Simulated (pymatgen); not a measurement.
# Simulated neutron powder pattern of CeMn₂Ge₂

CeMn₂Ge₂ is tetragonal, space group I4/mmm (No. 139). What is shown is a simulation from the crystal structure: neutrons of 1 Å, from 2° to 45°, kinematic theory, B factors of 0.9 to 1.3 Å². Lines under 1 % of the strongest are left out.

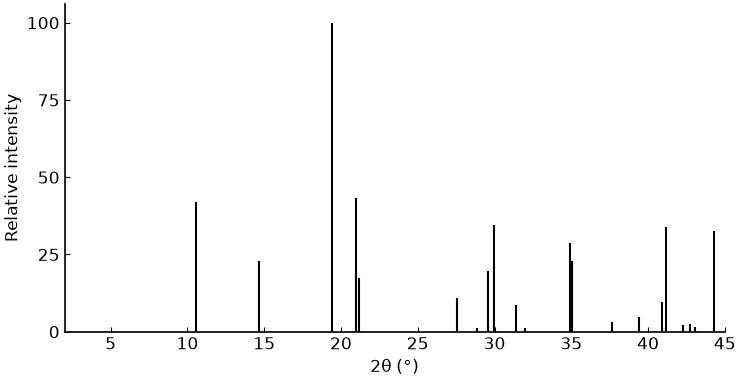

## Read from the plot

1. Where would the line at 20.98° stand with neutrons of 1.8 Å?
2. (110) stands at 19.41° and (002) at 10.53°. What are a and c of this tetragonal cell?
3. Which spacing of lattice planes gives the strongest line?

## Answers

1. The spacing stays at 2.746 Å, so sin θ = 1.8 / (2 × 2.746) = 0.3277 and 2θ = 38.3°.
2. (110) gives a = d√(h² + k²) = 2.966 × 1.414 = 4.19 Å; (002) gives c = 2d = 2 × 5.448 = 10.90 Å.
3. d = λ / (2 sin θ) = 1.0000 / (2 × sin 9.705°) = 2.966 Å; the planes are (110).

The run (pymatgen, neutron powder pattern, CeMn2Ge2) took 1.6 s on 1 thread of Arm Neoverse V1, shared host.
